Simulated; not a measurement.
# Electron bands of CsSnBr₃ by LDA, PBE and r²SCAN

CsSnBr₃ (space group Pm3̄m, No. 221), a = 5.839 Å. The same cell and path were run with LDA, PBE and r²SCAN. Each set has its zero at its own valence-band top.

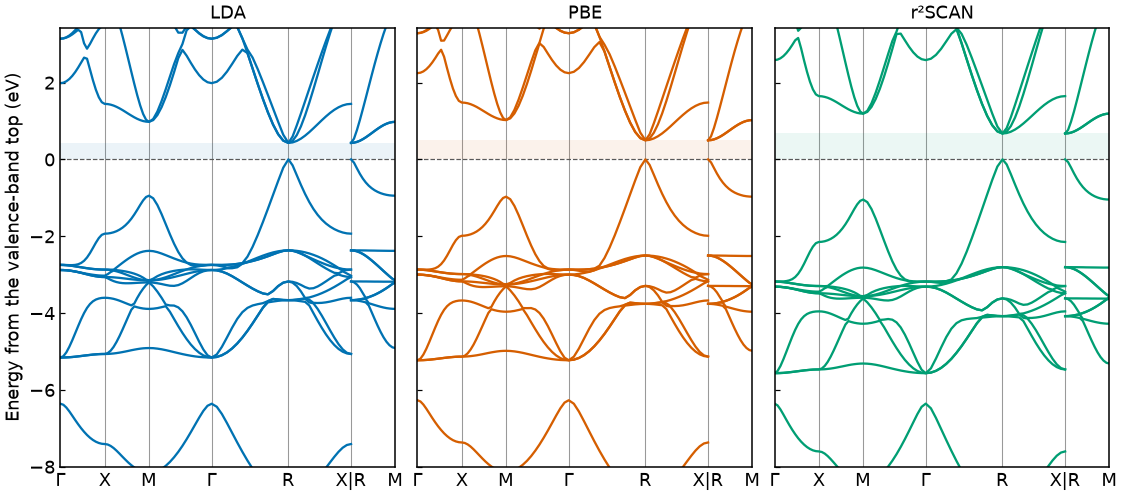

| functional | gap on the path (eV) | smallest vertical gap (eV) | valence top | conduction bottom |
| --- | --- | --- | --- | --- |
| LDA | 0.43 | 0.43 | R | R |
| PBE | 0.50 | 0.50 | R | R |
| r²SCAN | 0.67 | 0.67 | R | R |

r²SCAN gives the widest gap on this path, 0.67 eV, and LDA the narrowest, 0.43 eV: 0.24 eV apart. Both band edges stay at the same points. Spin–orbit coupling is left out; with Sn in the crystal it would split and shift some of these bands, gaps included.

Unless a measurement is named, the values are calculated.

Measured cost of the runs behind these results (SCF, bands and DOS, CsSnBr3, 5 atoms, k-mesh 4×4×4, dense mesh 8×8×8), all on 2 threads of Arm Neoverse V2, shared host:

| level | cutoff | wall time |
| --- | --- | --- |
| PBE | 420 eV | 19 s |
| r2SCAN | 500 eV | 37 s |
| LDA | 420 eV | 16 s |
